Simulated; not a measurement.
# Spin waves in MnO₂

MnO₂, trigonal, space group R3̄m (No. 166), a = 2.857 Å and c = 13.752 Å. Magnons computed with PBEsol with a Hubbard term (U − J = 4.0 eV on Mn, a chosen value on which the result depends), from exchange couplings between the atomic moments.

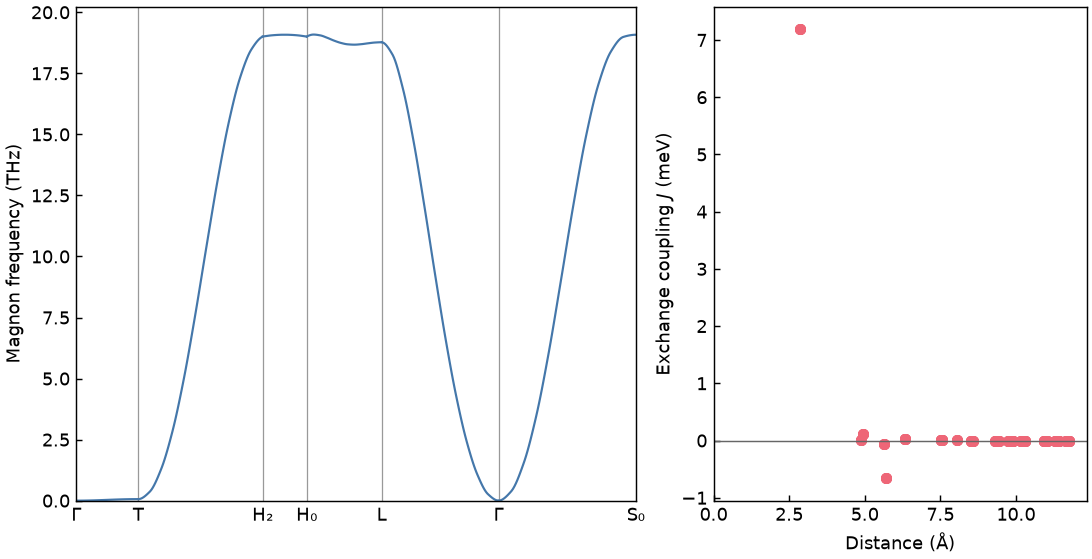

The order computed is ferromagnetic, with moments of 2.77 μB on Mn. It is the lowest of the few orders that were tried for this material, which needn't be the order found in nature. The one branch reaches up to 19.09 THz, at S₀. From Γ towards T the energy starts as the square of the wavevector, as it should in a ferromagnet. The right-hand panel shows the strongest couplings. The largest, 7.2 meV between Mn atoms 2.86 Å apart, favours parallel moments. Energies are minus the sum of J e·e′ over all pairs, each counted twice, with unit vectors e. The energy of a magnon is set by couplings divided by the moment that turns. Here that is 3.0 μB an atom, more than the 2.8 μB inside the region counted as the atom: part of the spin density lies outside it. The calculation knows no magnetic anisotropy, which would open a small gap at Γ.

The structure is taken as given: this run doesn't tell whether it is the form that the compound takes at room conditions.

Run time: 3.6 min on 4 threads of Intel Xeon Platinum 8259CL at 2.50GHz (Skylake/Cascade Lake), shared host (SCF, exchange couplings and bands, from a saved state, PBEsol+U, spin-polarised, MnO2, 3 atoms, k-mesh 12×12×12, cutoff 420 eV). The earlier runs whose files it reads are not counted.
